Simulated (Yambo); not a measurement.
# Excitons in the absorption of Mg₂Ge

Mg₂Ge, cubic, space group Fm3̄m (No. 225), with a = 6.378 Å. Yambo solved the Bethe–Salpeter equation on PBE bands, whose empty ones were raised by 0.57 eV, with 3 filled and 6 empty bands. The dashed curve leaves the interaction of electron and hole out. All lines were widened by a Gaussian of 0.43 eV.

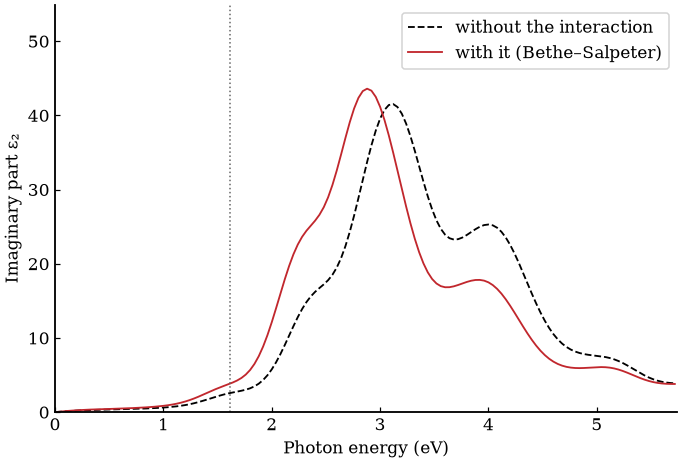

The dotted line marks the smallest vertical gap on the mesh, 1.62 eV. The interaction adds strength to the first part of the spectrum. The tallest peak lies at 2.9 eV with the interaction and at 3.1 eV without.

On a mesh of 10 × 10 × 10 k-points a binding energy isn't settled, but the trend is clear. All energies rest on the gap that was put in, which can be off by over 1 eV. Only the bands nearest the gap take part, so both curves lack strength, most of all at high energy. Spin–orbit coupling isn't included.

Unless a measurement is named, the values are calculated.

Cost of the run (Yambo, BSE, from stored screening, PBE, Mg2Ge, 3 atoms, k-mesh 10×10×10, cutoff 116 Ry, 6 empty bands): 9.2 min of wall time on 4 MPI ranks of Arm Neoverse V1, shared host. The earlier runs whose files it reads are not counted.
